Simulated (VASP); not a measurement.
# ZrO2 with rev-vdW-DF2: from relaxation to properties, part 7 of 7

Wanted: the relaxed cell of ZrO2 and its properties. The start is a cell from a database of measured crystal structures.

VASP 6.6.1, plane waves and PAW; the level of theory is named at each step.

So far, gap on the k-mesh (eV): step 2 (relaxing cell and atoms (rev-vdW-DF2)) 3.63; step 5 (total and projected DOS (rev-vdW-DF2)) 3.60; step 8 (core-level energies (rev-vdW-DF2)) 3.63.

## (10) Band structure (TB-mBJ)

This step: TB-mBJ; plane waves and PAW (Zr_sv, O) (VASP 6.6.1).

Levels along the symmetry lines show where the bands peak and cross; KPOINTS_OPT computes them in the converged potential. TB-mBJ is a local potential fitted to gaps: it costs far less than a hybrid but gives no energy.

INCAR reads:

```
SYSTEM = ZrO2
PREC = Accurate
ENCUT = 520
EDIFF = 1E-06
NELM = 150
ISMEAR = 0
SIGMA = 0.05
LREAL = .FALSE.
ALGO = Normal
METAGGA = MBJ
LASPH = .TRUE.
NBANDS = 76
LORBIT = 11
LWAVE = .FALSE.
LCHARG = .FALSE.
KPAR = 8
```

POSCAR reads:

```
ZrO2
1.0
    5.1476340698      0.0000000000      0.0000288461
    0.0000000000      5.2481547154      0.0000000000
   -0.8545391911      0.0000000000      5.2461993768
Zr O
4 8
Direct
    0.2769356940      0.0419720662      0.2096683446
    0.7230643060      0.5419720662      0.2903316554
    0.7230643060      0.9580279338      0.7903316554
    0.2769356940      0.4580279338      0.7096683446
    0.0732571363      0.3413453752      0.3372350184
    0.9267428637      0.8413453752      0.1627649816
    0.9267428637      0.6586546248      0.6627649816
    0.0732571363      0.1586546248      0.8372350184
    0.4473210472      0.7582589404      0.4801142094
    0.5526789528      0.2582589404      0.0198857906
    0.5526789528      0.2417410596      0.5198857906
    0.4473210472      0.7417410596      0.9801142094
```

KPOINTS reads:

```
Automatic mesh
0
Gamma
5 5 5
0 0 0
```

KPOINTS_OPT reads:

```
Line mode
12
Line-mode
Reciprocal
  0.00000000   0.00000000   0.00000000 GAMMA
  0.00000000   0.00000000   0.50000000 Y

  0.00000000   0.00000000   0.50000000 Y
 -0.43335461   0.00000000   0.57193708 H

 -0.43335461   0.00000000   0.57193708 H
 -0.50000000   0.00000000   0.50000000 C

 -0.50000000   0.00000000   0.50000000 C
 -0.50000000   0.50000000   0.50000000 E

 -0.50000000   0.50000000   0.50000000 E
 -0.56664539   0.50000000   0.42806292 M1

 -0.56664539   0.50000000   0.42806292 M1
 -0.50000000   0.50000000   0.00000000 A

 -0.50000000   0.50000000   0.00000000 A
 -0.50000000   0.00000000   0.00000000 X

 -0.50000000   0.00000000   0.00000000 X
 -0.56664539   0.00000000   0.42806292 H1

 -0.43335461   0.50000000   0.57193708 M
  0.00000000   0.50000000   0.50000000 D

  0.00000000   0.50000000   0.50000000 D
  0.00000000   0.50000000   0.00000000 Z

  0.00000000   0.00000000   0.50000000 Y
  0.00000000   0.50000000   0.50000000 D
```

PAW data sets: Zr_sv and O (PBE family, release 64).

Command:

```sh
mpirun -np 8 vasp_std
```

What it wrote:

```text
[banner, memory and clock lines left out]
running    8 mpi-ranks, on    1 nodes
 distrk:  each k-point on    1 cores,    8 groups
 distr:  one band on    1 cores,    1 groups

 POSCAR found type information on POSCAR ZrO
 POSCAR found :  2 types and      12 ions
 [... a notice as in an earlier step ...]

 [... a notice as in an earlier step ...]

 LDA part: xc-table for (None), standard interpolation
 POSCAR, INCAR and KPOINTS ok, starting setup
 FFT: planning ... GRIDC
 FFT: planning ... GRID_SOFT
 FFT: planning ... GRID
 WAVECAR not read
 entering main loop
       N       E                     dE             d eps       ncg     rms          rms(c)
DAV:   1     0.169701883497E+04    0.16970E+04   -0.52037E+04  5928   0.129E+03
DAV:   2     0.766483239474E+03   -0.93054E+03   -0.87522E+03  6756   0.384E+02
DAV:   3     0.693356093963E+03   -0.73127E+02   -0.72277E+02  7836   0.960E+01
DAV:   4     0.685929468068E+03   -0.74266E+01   -0.73433E+01  9960   0.215E+01
DAV:   5     0.685648492906E+03   -0.28098E+00   -0.28090E+00  7336   0.365E+00    0.491E+01
DAV:   6     0.694523394094E+03    0.88749E+01   -0.12968E+02  7040   0.525E+01    0.220E+01
DAV:   7     0.693017043608E+03   -0.15064E+01   -0.25315E+01  6280   0.204E+01    0.116E+01
DAV:   8     0.700271331399E+03    0.72543E+01   -0.14686E+01  6584   0.161E+01    0.885E+00
DAV:   9     0.698627991100E+03   -0.16433E+01   -0.69809E+00  6256   0.129E+01    0.658E+00
DAV:  10     0.706888897939E+03    0.82609E+01   -0.48207E+00  6148   0.105E+01    0.618E+00
DAV:  11     0.705877088138E+03   -0.10118E+01   -0.33851E+00  6144   0.859E+00    0.246E+00
DAV:  12     0.707819199046E+03    0.19421E+01   -0.91678E-01  6064   0.508E+00    0.198E+00
DAV:  13     0.707788358198E+03   -0.30841E-01   -0.29398E-01  6068   0.294E+00    0.669E-01
DAV:  14     0.708072831703E+03    0.28447E+00   -0.50438E-02  6176   0.146E+00    0.595E-01
DAV:  15     0.708296850970E+03    0.22402E+00   -0.20479E-02  6268   0.726E-01    0.155E-01
DAV:  16     0.708385101760E+03    0.88251E-01   -0.26670E-03  6596   0.337E-01    0.408E-01
DAV:  17     0.708409936002E+03    0.24834E-01   -0.69224E-04  6548   0.144E-01    0.294E-01
DAV:  18     0.708399852284E+03   -0.10084E-01   -0.19968E-04  6356   0.704E-02    0.305E-01
DAV:  19     0.708379278492E+03   -0.20574E-01   -0.91531E-05  6764   0.503E-02    0.248E-01
DAV:  20     0.708363478009E+03   -0.15800E-01   -0.47759E-05  6736   0.287E-02    0.250E-01
DAV:  21     0.708360234412E+03   -0.32436E-02   -0.37794E-06  6080   0.108E-02    0.242E-01
DAV:  22     0.708353398359E+03   -0.68361E-02   -0.54763E-06  6012   0.101E-02    0.235E-01
DAV:  23     0.708306981349E+03   -0.46417E-01   -0.22165E-04  6108   0.714E-02    0.173E-01
DAV:  24     0.708262243545E+03   -0.44738E-01   -0.21826E-04  6620   0.640E-02    0.138E-01
DAV:  25     0.708223560364E+03   -0.38683E-01   -0.11335E-04  6856   0.484E-02    0.103E-01
DAV:  26     0.708175004537E+03   -0.48556E-01   -0.20266E-04  6080   0.645E-02    0.561E-02
DAV:  27     0.708166149823E+03   -0.88547E-02   -0.51576E-05  6968   0.309E-02    0.567E-02
DAV:  28     0.708153888304E+03   -0.12262E-01   -0.12842E-05  6272   0.176E-02    0.389E-02
DAV:  29     0.708142717726E+03   -0.11171E-01   -0.23165E-05  6184   0.208E-02    0.264E-02
DAV:  30     0.708130369846E+03   -0.12348E-01   -0.11683E-05  7216   0.159E-02    0.133E-02
[...]
DAV:  41     0.708112541177E+03    0.39380E-03   -0.19255E-08  3120   0.716E-04    0.712E-04
DAV:  42     0.708113172181E+03    0.63100E-03   -0.55261E-08  3108   0.999E-04    0.150E-04
DAV:  43     0.708113330952E+03    0.15877E-03   -0.12273E-08  3108   0.535E-04    0.213E-04
DAV:  44     0.708113549630E+03    0.21868E-03   -0.50463E-09  3108   0.357E-04    0.121E-04
DAV:  45     0.708113707507E+03    0.15788E-03   -0.54143E-09  3108   0.307E-04    0.166E-04
DAV:  46     0.708113713872E+03    0.63649E-05   -0.15083E-09  3104   0.180E-04    0.968E-05
DAV:  47     0.708113715332E+03    0.14604E-05   -0.32442E-10  3096   0.778E-05    0.109E-04
DAV:  48     0.708113719858E+03    0.45260E-05   -0.11163E-10  3084   0.440E-05    0.894E-05
DAV:  49     0.708113678967E+03   -0.40891E-04   -0.28743E-10  3076   0.769E-05    0.322E-05
DAV:  50     0.708113677657E+03   -0.13096E-05   -0.75359E-11  3060   0.425E-05    0.449E-05
DAV:  51     0.708113674419E+03   -0.32388E-05   -0.18579E-11  3060   0.214E-05    0.333E-05
DAV:  52     0.708113675157E+03    0.73819E-06   -0.96323E-12  3060   0.105E-05
   1 F= 0.70811368E+03 E0= 0.70811368E+03  d E =-.248429E-21
 Start KPOINTS_OPT (optional k-point list driver)
k-point batch [1-39\132]
       N       E                     dE             ncg
DAV:   1     0.924394436554E+04   -0.61186E+05     5928
DAV:   2    -0.277437803936E+05   -0.36988E+05     6780
DAV:   3    -0.302872443344E+05   -0.25435E+04     7520
DAV:   4    -0.305094967909E+05   -0.22225E+03     9512
DAV:   5    -0.305179385918E+05   -0.84418E+01     7248
DAV:   6    -0.305180401230E+05   -0.10153E+00     8784
DAV:   7    -0.305180442156E+05   -0.40927E-02     7552
DAV:   8    -0.305180442617E+05   -0.46065E-04     6624
DAV:   9    -0.305180442634E+05   -0.17410E-05     4672
DAV:  10    -0.305180442637E+05   -0.24413E-06     3736
[...]
k-point batch [118-132\132]
       N       E                     dE             ncg
DAV:   1     0.616039463976E+05   -0.27072E+05     2280
DAV:   2     0.472835527151E+05   -0.14320E+05     2552
DAV:   3     0.463061759373E+05   -0.97738E+03     2900
DAV:   4     0.462211624138E+05   -0.85014E+02     3656
DAV:   5     0.462185446246E+05   -0.26178E+01     2864
DAV:   6     0.462185080402E+05   -0.36584E-01     3336
DAV:   7     0.462185066545E+05   -0.13857E-02     2992
DAV:   8     0.462185066381E+05   -0.16367E-04     2408
DAV:   9     0.462185066374E+05   -0.69637E-06     1800
```

Elapsed: 3.3 min, on 8 MPI ranks of AMD EPYC 9R45, shared host; peak memory 5.5 GiB.

Parts of OUTCAR (step 10):

```text
   NELECT =      96.0000    total number of electrons

 E-fermi :   6.6906

 k-point     1 :       0.0000    0.0000    0.0000
  band No.  band energies     occupation
    ...
     44       5.6209      2.00000
     45       5.7155      2.00000
     46       5.8855      2.00000
     47       6.1226      2.00000
     48       6.3690      2.00000
     49      11.3412      0.00000
     50      11.5884      0.00000
     51      11.9171      0.00000
     52      12.1070      0.00000
     53      12.1139      0.00000
    ...

  Total     -101.7106113   -103.2522525   -100.9160921      0.0000000      0.0000000     -2.6592876
  in kB    -1149.7869174  -1167.2143905  -1140.8052804      0.0000000      0.0000000    -30.0618986
  external PRESSURE =   -1152.6021961 kB  Pullay stress =       0.0000000 kB

 POSITION                                       TOTAL-FORCE (eV/Angst)
 -----------------------------------------------------------------------------------
      1.24639      0.22028      1.09997         0.868040     -0.206642      0.018365
      3.47397      2.84435      1.52316        -0.868040     -0.206642     -0.018365
      3.04670      5.02788      4.14626        -0.868040      0.206642     -0.018365
      0.81912      2.40380      3.72307         0.868040      0.206642      0.018365
      0.08892      1.79143      1.76920         0.106469      0.023548     -0.113355
      4.63144      4.41551      0.85392        -0.106469      0.023548      0.113355
      4.20417      3.45672      3.47702        -0.106469     -0.023548      0.113355
     -0.33835      0.83264      4.39230         0.106469     -0.023548     -0.113355
      1.89237      3.97946      2.51879        -0.137431     -0.080916      0.124898
      2.82800      1.35538      0.10434         0.137431     -0.080916     -0.124898
      2.40073      1.26869      2.72744         0.137431      0.080916     -0.124898
      1.46510      3.89277      5.14189        -0.137431      0.080916      0.124898
 -----------------------------------------------------------------------------------
    total drift:                               -0.000000      0.000000      0.000000

  FREE ENERGIE OF THE ION-ELECTRON SYSTEM (eV)
  ---------------------------------------------------
  free  energy   TOTEN  =       708.1136751568 eV

  energy  without entropy=      708.1136751568  energy(sigma->0) =      708.11367516

[... 9 parts as in an earlier step ...]

[... 8 further parts left out ...]
```

This functional is a potential without an energy, so its energies, forces and stress mean nothing and are not read.

Numbers from this step:

```
SCF cycles                        : 52
bands                             : 76
irreducible k-points              : 39
Fermi energy                      : 6.691 eV
least gap on mesh and path        : 4.566 eV
least direct gap on mesh and path : 4.618 eV
conduction bottom at k            : -0.5, 0, 0
least direct gap at k             : -0.5182, 0, 0.1167
```

The electronic bands at the labelled points (eV, zero at the valence-band top; v1 is the highest filled band, c1 the lowest empty one):

```csv
point,v4,v3,v2,v1,c1,c2,c3,c4
Γ,-0.65,-0.48,-0.25,0.00,4.97,5.22,5.55,5.74
Y,-0.81,-0.81,-0.38,-0.38,5.14,5.14,5.33,5.33
H,-0.93,-0.61,-0.52,-0.26,4.72,4.90,5.59,5.62
C,-0.83,-0.83,-0.37,-0.37,4.80,4.80,5.61,5.61
E,-0.99,-0.99,-0.65,-0.65,5.15,5.15,5.51,5.51
M1,-0.98,-0.98,-0.64,-0.64,5.15,5.15,5.53,5.53
A,-0.94,-0.94,-0.56,-0.56,5.19,5.19,5.47,5.47
X,-0.71,-0.57,-0.35,-0.06,4.57,5.38,5.53,5.64
H1,-0.93,-0.61,-0.52,-0.26,4.72,4.90,5.59,5.62
jump to M,-0.98,-0.98,-0.64,-0.64,5.15,5.15,5.53,5.53
D,-0.77,-0.77,-0.63,-0.63,5.20,5.20,5.43,5.43
Z,-0.77,-0.77,-0.46,-0.46,5.35,5.35,5.64,5.64
jump to Y,-0.81,-0.81,-0.38,-0.38,5.14,5.14,5.33,5.33
D,-0.77,-0.77,-0.63,-0.63,5.20,5.20,5.43,5.43
```

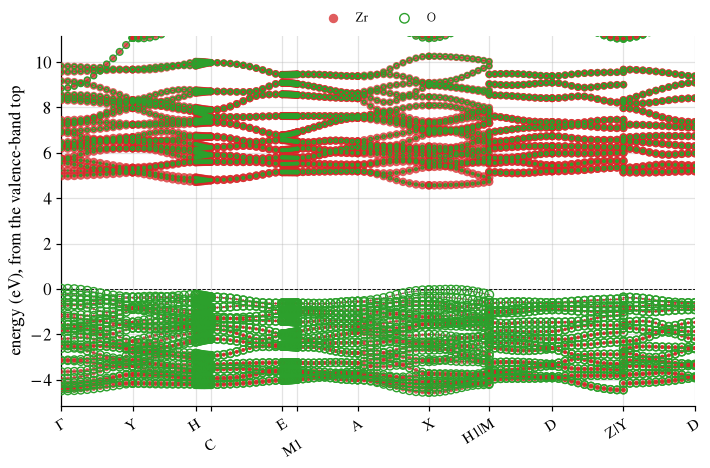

Electronic bands along the path; dots are coloured as in the legend, and their area grows with the weight.

The gap moves by +0.97 eV against rev-vdW-DF2.

## (11) Outcome

* relaxed volume: 11.81 Å³/atom
* relaxed conventional cell a, b, c: 5.148, 5.248, 5.315 Å; angles 90.0, 99.3, 90.0°
* space group after relaxing, within 0.02 Å: P2_1/c (No. 14)
* band gap: 3.60 eV, indirect (least direct gap of that run 3.65 eV)
* gap among the points of the DOS mesh alone, an upper bound: 3.60 eV
* highest zone-centre mode: 731 cm⁻¹
* strongest peak of ε2, mean over directions: 8.63 eV
* ε1 at zero frequency, no local fields, mean: 5.39
* shallowest level of the frozen cores: Zr1 3d, 167.4 eV deep
* band gap (rev-vdW-DF2 + SOC): 3.60 eV, indirect (least direct gap of that run 3.65 eV)
* band gap (TB-mBJ): 4.57 eV, indirect (least direct gap of that run 4.62 eV)

What this shows: With rev-vdW-DF2, ZrO2 relaxes to 11.81 Å³/atom in space group P2_1/c (held by the symmetry of the run) and has an indirect gap of 3.60 eV. Against the listed cell the volume lies +0.8 % (a under 0.05 %, b +0.8 %, c under 0.05 %). Bands along the symmetry lines (rev-vdW-DF2): The path shows an indirect gap of 3.60 eV (valence top at Γ, conduction bottom at X). The least direct gap is 3.65 eV. Zone-centre phonons (rev-vdW-DF2): The highest mode saved in this list at Γ, 731.1 cm⁻¹, is mostly motion of O (99 % of the kinetic energy). Bands along the symmetry lines (rev-vdW-DF2 + SOC): On this path the gap is indirect, 3.60 eV, with the valence top at Γ and the conduction bottom at X. The least direct gap is 3.65 eV. Band structure (TB-mBJ): The path shows an indirect gap of 4.57 eV (valence top at Γ, conduction bottom at X). The least direct gap is 4.62 eV. The other levels ran on the cell relaxed with rev-vdW-DF2, and without spin-orbit coupling unless named. Semilocal functionals usually underestimate gaps. Modes at Γ alone can't show that the crystal is stable at other wave vectors, and the LO-TO splitting is not included. No search among competing phases was made, and a listed structure need not be the one stable at ambient conditions. All values are for a static lattice at zero temperature.

[Lines on the potential files, build, host, timing and source positions are cut from VASP's logs without a mark.]

[Logs are printed without paths, hosts, clocks, repeated set-up lines and the standing remarks that a program may print on its own settings, such as how far it seeks lower states.]

[Hosts, paths, dates, database ids (printed as entryN), source tags and the programs' standing remarks are cut or masked in the printed files.]

[A measured line is paired with the nearest computed mode of its activity, which favours agreement.]

[In band tables of VASP the shares of atoms and orbitals are scaled to a sum of 1 inside the atoms' spheres.]
